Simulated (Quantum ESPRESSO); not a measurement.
# Band-structure run, with input and output: I (part 1 of 2)

I (Cmce, 4 atoms in the cell), computed with Kohn-Sham DFT of a periodic cell, r2SCAN, SG15 PBE 1.2, no spin polarisation (Quantum ESPRESSO 7.5).

The structure derives from an entry of the Crystallography Open Database.

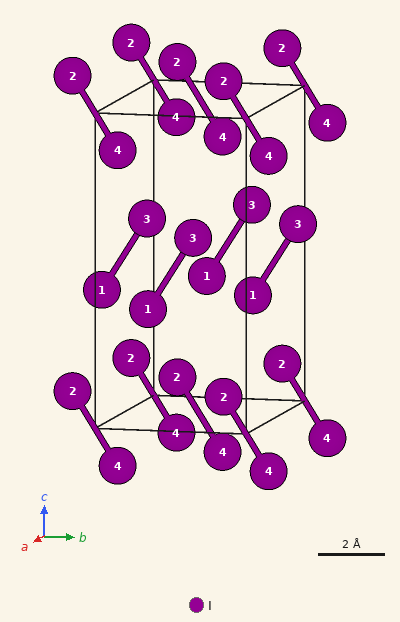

Figure 1. The input geometry (ball-and-stick view of the cell 2 times as large as that of the calculation, set on its symmetry axes, seen slightly off an axis; atoms are numbered from 1 in the order of the input). An atom can appear more than once, as a periodic image. Near neighbours in the periodic cell (some may lie outside the picture): I has 1 I at 2.68 Å.

**Input file**
```
&CONTROL
  calculation = 'scf'
  prefix = 'pwscf'
  outdir = './tmp'
  pseudo_dir = './pseudo'
  tprnfor = .true.
  tstress = .true.
  disk_io = 'low'
/
&SYSTEM
  ibrav = 0
  celldm(1) = 8
  nat = 4
  ntyp = 1
  ecutwfc = 75
  nbnd = 45
  input_dft = 'r2scan'
  occupations = 'smearing'
  smearing = 'fd'
  degauss = 0.00367493
  nosym = .true.
/
&ELECTRONS
  conv_thr = 1d-08
  electron_maxstep = 120
  mixing_beta = 0.5
/
ATOMIC_SPECIES
I    126.9045 I_ONCV_PBE-1.2.upf
CELL_PARAMETERS alat
  0.8586525754286  -0.5657414828752   0.0000000000000
  0.8586525754286   0.5657414828752   0.0000000000000
  0.0000000000000   0.0000000000000   2.3133649272444
ATOMIC_POSITIONS crystal
I      0.6493000000    0.3507000000    0.3844000000
I      0.1493000000    0.8507000000    0.1156000000
I      0.3507000000    0.6493000000    0.6156000000
I      0.8507000000    0.1493000000    0.8844000000
K_POINTS automatic
4 4 2 0 0 0
```

**File bands.in**
```
&CONTROL
  calculation = 'bands'
  prefix = 'pwscf'
  outdir = './tmp'
  pseudo_dir = './pseudo'
  disk_io = 'low'
  verbosity = 'high'
/
&SYSTEM
  ibrav = 0
  celldm(1) = 8
  nat = 4
  ntyp = 1
  ecutwfc = 75
  nbnd = 45
  input_dft = 'r2scan'
  occupations = 'smearing'
  smearing = 'fd'
  degauss = 0.00367493
  nosym = .true.
/
&ELECTRONS
  conv_thr = 1d-08
  electron_maxstep = 120
  mixing_beta = 0.5
  diago_full_acc = .true.
  startingwfc = 'random'
/
ATOMIC_SPECIES
I    126.9045 I_ONCV_PBE-1.2.upf
CELL_PARAMETERS alat
  0.8586525754286  -0.5657414828752   0.0000000000000
  0.8586525754286   0.5657414828752   0.0000000000000
  0.0000000000000   0.0000000000000   2.3133649272444
ATOMIC_POSITIONS crystal
I      0.6493000000    0.3507000000    0.3844000000
I      0.1493000000    0.8507000000    0.1156000000
I      0.3507000000    0.6493000000    0.6156000000
I      0.8507000000    0.1493000000    0.8844000000
K_POINTS crystal
60
 0.0000000000  0.0000000000  0.0000000000 1
 0.0512182609 -0.0512182609  0.0000000000 1
 0.1024365217 -0.1024365217  0.0000000000 1
 0.1536547826 -0.1536547826  0.0000000000 1
 0.2048730435 -0.2048730435  0.0000000000 1
 0.2560913044 -0.2560913044  0.0000000000 1
 0.3073095652 -0.3073095652  0.0000000000 1
 0.3585278261 -0.3585278261  0.0000000000 1
 0.2688958696 -0.3938958696  0.0000000000 1
 0.1792639131 -0.4292639131  0.0000000000 1
 0.0896319565 -0.4646319565  0.0000000000 1
 0.0000000000 -0.5000000000  0.0000000000 1
 0.0000000000 -0.5000000000 -0.2500000000 1
 0.0000000000 -0.5000000000 -0.5000000000 1
 0.0896319565 -0.4646319565 -0.5000000000 1
 0.1792639131 -0.4292639131 -0.5000000000 1
 0.2688958696 -0.3938958696 -0.5000000000 1
 0.3585278261 -0.3585278261 -0.5000000000 1
 0.3137118478 -0.3137118478 -0.5000000000 1
 0.2688958696 -0.2688958696 -0.5000000000 1
 0.2240798913 -0.2240798913 -0.5000000000 1
 0.1792639131 -0.1792639131 -0.5000000000 1
 0.1344479348 -0.1344479348 -0.5000000000 1
 0.0896319565 -0.0896319565 -0.5000000000 1
 0.0448159783 -0.0448159783 -0.5000000000 1
 0.0000000000  0.0000000000 -0.5000000000 1
 0.0000000000  0.0000000000 -0.2500000000 1
 0.0000000000  0.0000000000  0.0000000000 1
-0.0625000000 -0.0625000000  0.0000000000 1
-0.1250000000 -0.1250000000  0.0000000000 1
-0.1875000000 -0.1875000000  0.0000000000 1
-0.2500000000 -0.2500000000  0.0000000000 1
-0.3125000000 -0.3125000000  0.0000000000 1
-0.3750000000 -0.3750000000  0.0000000000 1
-0.4375000000 -0.4375000000  0.0000000000 1
-0.5000000000 -0.5000000000  0.0000000000 1
-0.4528426087 -0.5471573913  0.0000000000 1
-0.4056852174 -0.5943147826  0.0000000000 1
-0.3585278261 -0.6414721739  0.0000000000 1
-0.3585278261 -0.6414721739 -0.1666666667 1
-0.3585278261 -0.6414721739 -0.3333333333 1
-0.3585278261 -0.6414721739 -0.5000000000 1
-0.3938958696 -0.6061041304 -0.5000000000 1
-0.4292639131 -0.5707360869 -0.5000000000 1
-0.4646319565 -0.5353680435 -0.5000000000 1
-0.5000000000 -0.5000000000 -0.5000000000 1
-0.5000000000 -0.5000000000 -0.3333333333 1
-0.5000000000 -0.5000000000 -0.1666666667 1
-0.5000000000 -0.5000000000  0.0000000000 1
 0.0000000000  0.0000000000 -0.5000000000 1
-0.0500000000 -0.0500000000 -0.5000000000 1
-0.1000000000 -0.1000000000 -0.5000000000 1
-0.1500000000 -0.1500000000 -0.5000000000 1
-0.2000000000 -0.2000000000 -0.5000000000 1
-0.2500000000 -0.2500000000 -0.5000000000 1
-0.3000000000 -0.3000000000 -0.5000000000 1
-0.3500000000 -0.3500000000 -0.5000000000 1
-0.4000000000 -0.4000000000 -0.5000000000 1
-0.4500000000 -0.4500000000 -0.5000000000 1
-0.5000000000 -0.5000000000 -0.5000000000 1
```

Hardware: 2 threads of Arm Neoverse V1, 24 GiB of memory available, shared host.

Launch command:
```bash
OMP_NUM_THREADS=1 mpirun -n 2 pw.x -nk 2 -in pw.in > pw.out
OMP_NUM_THREADS=1 mpirun -n 2 pw.x -nk 2 -in bands.in > bands.out
```

**Output**
```
This program is part of the open-source Quantum ESPRESSO suite
     for quantum simulation of materials; please cite
         "P. Giannozzi et al., J. Phys.:Condens. Matter 21 395502 (2009);
         "P. Giannozzi et al., J. Phys.:Condens. Matter 29 465901 (2017);
         "P. Giannozzi et al., J. Chem. Phys. 152 154105 (2020);
          URL
     in publications or presentations arising from this work. More details at

     IMPORTANT: XC functional enforced from input :
     Exchange-correlation= R2SCAN
                           (   0   0   0   0   0 497 498)
     Any further DFT definition will be discarded
     Please, verify this is what you really want

     K-points division:     npool     =       2
     Subspace diagonalization in iterative solution of the eigenvalue problem:
     a serial algorithm will be used

     G-vector sticks info
     --------------------
     sticks:   dense  smooth     PW     G-vecs:    dense   smooth      PW
     Sum        1477    1477    421               100939   100939   15227

     Using Slab Decomposition

     bravais-lattice index     =            0
     lattice parameter (alat)  =       8.0000  a.u.
     unit-cell volume          =    1150.7463 (a.u.)^3
     number of atoms/cell      =            4
     number of atomic types    =            1
     number of electrons       =        68.00
     number of Kohn-Sham states=           45
     kinetic-energy cutoff     =      75.0000  Ry
     charge density cutoff     =     300.0000  Ry
     scf convergence threshold =      1.0E-08
     mixing beta               =       0.5000
     number of iterations used =            8  plain     mixing
     Exchange-correlation= R2SCAN
                           (   0   0   0   0   0 497 498)

     celldm(1)=   8.000000  celldm(2)=   0.000000  celldm(3)=   0.000000
     celldm(4)=   0.000000  celldm(5)=   0.000000  celldm(6)=   0.000000

     crystal axes: (cart. coord. in units of alat)
               a(1) = (   0.858653  -0.565741   0.000000 )
               a(2) = (   0.858653   0.565741   0.000000 )
               a(3) = (   0.000000   0.000000   2.313365 )

     reciprocal axes: (cart. coord. in units 2 pi/alat)
               b(1) = (  0.582308 -0.883796  0.000000 )
               b(2) = (  0.582308  0.883796 -0.000000 )
               b(3) = ( -0.000000  0.000000  0.432271 )

     PseudoPot. # 1 for I  read from file:
     I_ONCV_PBE-1.2.upf
     Pseudo is Norm-conserving, Zval = 17.0
     Generated using ONCVPSP code by D. R. Hamann
     Using radial grid of  602 points,  6 beta functions with:
                l(1) =   0
                l(2) =   0
                l(3) =   1
                l(4) =   1
                l(5) =   2
                l(6) =   2

     atomic species   valence    mass     pseudopotential
     I                17.00   126.90450     I ( 1.00)

     No symmetry found

   Cartesian axes

     site n.     atom                  positions (alat units)
         1        I      tau(   1) = (   0.8586526  -0.1689304   0.8892575  )
         2        I      tau(   2) = (   0.8586526   0.3968111   0.2674250  )
         3        I      tau(   3) = (   0.8586526   0.1689304   1.4241074  )
         4        I      tau(   4) = (   0.8586526  -0.3968111   2.0459399  )

     number of k points=    20  Fermi-Dirac smearing, width (Ry)=  0.0037
                       cart. coord. in units 2pi/alat
        k(    1) = (   0.0000000   0.0000000   0.0000000), wk =   0.0625000
        k(    2) = (   0.0000000   0.0000000  -0.2161354), wk =   0.0625000
        k(    3) = (   0.1455769   0.2209490   0.0000000), wk =   0.1250000
        k(    4) = (   0.1455769   0.2209490  -0.2161354), wk =   0.1250000
        k(    5) = (  -0.2911538  -0.4418979   0.0000000), wk =   0.0625000
        k(    6) = (  -0.2911538  -0.4418979  -0.2161354), wk =   0.0625000
        k(    7) = (   0.1455769  -0.2209490   0.0000000), wk =   0.1250000
        k(    8) = (   0.1455769  -0.2209490  -0.2161354), wk =   0.1250000
        k(    9) = (   0.2911538   0.0000000   0.0000000), wk =   0.1250000
        k(   10) = (   0.2911538   0.0000000  -0.2161354), wk =   0.1250000
        k(   11) = (  -0.1455769  -0.6628469   0.0000000), wk =   0.1250000
        k(   12) = (  -0.1455769  -0.6628469  -0.2161354), wk =   0.1250000
        k(   13) = (   0.0000000  -0.4418979   0.0000000), wk =   0.1250000
        k(   14) = (   0.0000000  -0.4418979  -0.2161354), wk =   0.1250000
        k(   15) = (  -0.2911538   0.4418979   0.0000000), wk =   0.0625000
        k(   16) = (  -0.2911538   0.4418979  -0.2161354), wk =   0.0625000
        k(   17) = (  -0.1455769   0.6628469   0.0000000), wk =   0.1250000
        k(   18) = (  -0.1455769   0.6628469  -0.2161354), wk =   0.1250000
        k(   19) = (  -0.5823077   0.0000000   0.0000000), wk =   0.0625000
        k(   20) = (  -0.5823077   0.0000000  -0.2161354), wk =   0.0625000

     Dense  grid:   100939 G-vectors     FFT dimensions: (  45,  45, 108)

     WARNING: libxc functional with ID  497 depends
      on external parameters: check the user_guide of
      QE if you need to modify them or to check their
      default values.

     WARNING: libxc functional with ID  498 depends
      on external parameters: check the user_guide of
      QE if you need to modify them or to check their
      default values.

     Initial potential from superposition of free atoms

     starting charge      67.9020, renormalised to      68.0000
     Starting wfcs are random

     Self-consistent Calculation

     iteration #  1     ecut=    75.00 Ry     beta= 0.50
     Davidson diagonalization with overlap
     ethr =  1.00E-02,  avg # of iterations =  8.8

     total energy              =    -791.51829475 Ry
     estimated scf accuracy    <     136.43509790 Ry

     iteration #  2     ecut=    75.00 Ry     beta= 0.50
     Davidson diagonalization with overlap
     ethr =  1.00E-02,  avg # of iterations =  1.0

     total energy              =    -791.83451232 Ry
     estimated scf accuracy    <      38.54938585 Ry

     iteration #  3     ecut=    75.00 Ry     beta= 0.50
     Davidson diagonalization with overlap
     ethr =  1.00E-02,  avg # of iterations =  1.0

     total energy              =    -791.85208108 Ry
     estimated scf accuracy    <       0.14244711 Ry

     iteration #  4     ecut=    75.00 Ry     beta= 0.50
     Davidson diagonalization with overlap
     ethr =  2.09E-04,  avg # of iterations =  5.3

     total energy              =    -791.85369431 Ry
     estimated scf accuracy    <       0.00245962 Ry

     iteration #  5     ecut=    75.00 Ry     beta= 0.50
     Davidson diagonalization with overlap
     ethr =  3.62E-06,  avg # of iterations =  8.4

     total energy              =    -791.85376834 Ry
     estimated scf accuracy    <       0.00135048 Ry

     iteration #  6     ecut=    75.00 Ry     beta= 0.50
     Davidson diagonalization with overlap
     ethr =  1.99E-06,  avg # of iterations =  2.4

     total energy              =    -791.85389176 Ry
     estimated scf accuracy    <       0.00043634 Ry

     iteration #  7     ecut=    75.00 Ry     beta= 0.50
     Davidson diagonalization with overlap
     ethr =  6.42E-07,  avg # of iterations =  1.1

     total energy              =    -791.85392631 Ry
     estimated scf accuracy    <       0.00002349 Ry

     iteration #  8     ecut=    75.00 Ry     beta= 0.50
     Davidson diagonalization with overlap
     ethr =  3.46E-08,  avg # of iterations =  1.9

     total energy              =    -791.85392799 Ry
     estimated scf accuracy    <       0.00000870 Ry

     iteration #  9     ecut=    75.00 Ry     beta= 0.50
     Davidson diagonalization with overlap
     ethr =  1.28E-08,  avg # of iterations =  1.4

     total energy              =    -791.85392923 Ry
     estimated scf accuracy    <       0.00000035 Ry

     iteration # 10     ecut=    75.00 Ry     beta= 0.50
     Davidson diagonalization with overlap
     ethr =  5.10E-10,  avg # of iterations =  2.0

     total energy              =    -791.85392925 Ry
     estimated scf accuracy    <       0.00000006 Ry

     iteration # 11     ecut=    75.00 Ry     beta= 0.50
     Davidson diagonalization with overlap
     ethr =  8.23E-11,  avg # of iterations =  1.2

     End of self-consistent calculation

          k = 0.0000 0.0000 0.0000 ( 12637 PWs)   bands (ev):

   -38.9071 -38.9031 -38.7582 -38.7541 -38.7264 -38.7231 -38.6845 -38.6815
   -38.6634 -38.6630 -38.6216 -38.6212 -38.2614 -38.2610 -38.2606 -38.2599
   -38.2575 -38.2571 -38.2556 -38.2548  -8.7773  -8.3200  -6.6645  -5.7335
     0.7863   2.1202   3.5518   3.6389   4.0442   4.1709   4.2483   4.8193
     5.2433   5.3166   6.8946   7.7487  11.3902  11.5006  11.6764  13.3456
    13.5534  13.8622  14.5056  14.8590  14.9401

          k = 0.0000 0.0000-0.2161 ( 12616 PWs)   bands (ev):
```

Time and hardware: the r2SCAN band structure behind this (4 atoms in its input) took 23 min on 2 MPI ranks of Arm Neoverse V1. The machine was shared with other jobs.
